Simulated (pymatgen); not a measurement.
# EuHCl: X-ray and neutron lines compared

EuHCl in the tetragonal space group P4/nmm, with a = 4.019 Å and c = 6.930 Å (computed by DFT). Both patterns were computed from this one structure by kinematic theory, for Co Kα radiation (1.7903 Å) and neutrons of 2.41 Å (nuclear scattering alone). The axis d doesn’t depend on the wavelength, so lines of the same planes stand at the same place.

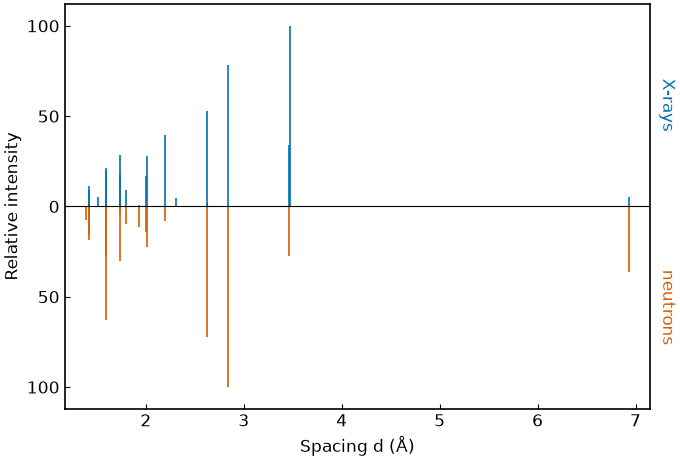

In the range that both cover, (101) (d = 3.477 Å) is the strongest line with X-rays and (110) (d = 2.842 Å) with neutrons. (212) goes from 21 % with X-rays to 63 % with neutrons. (112) goes from 40 % with X-rays to 8 % with neutrons. X-rays scatter from electrons, so Eu with 63 of them outweighs H with 1, and the atoms' scattering falls off towards small d. Neutrons scatter from nuclei, without such a fall-off, and with scattering lengths that have nothing to do with the number of electrons: 7.2 fm for Eu, 9.6 fm for Cl and −3.7 fm for H. The negative sign of H means a phase opposite to that of the other nuclei. The X-ray pattern was computed with the atoms at rest, the neutron pattern with B factors of 1.0 to 2.2 Å². Both patterns are scaled to their strongest line in the range shown; lines under about 2 % are missing. The run says nothing on whether this crystal structure is the stable one.

Run times and hardware (pymatgen, EuHCl), all on 1 thread of Arm Neoverse N1, shared host:

| run | wall time |
| --- | --- |
| X-ray powder pattern | 2 s |
| neutron powder pattern | 2 s |
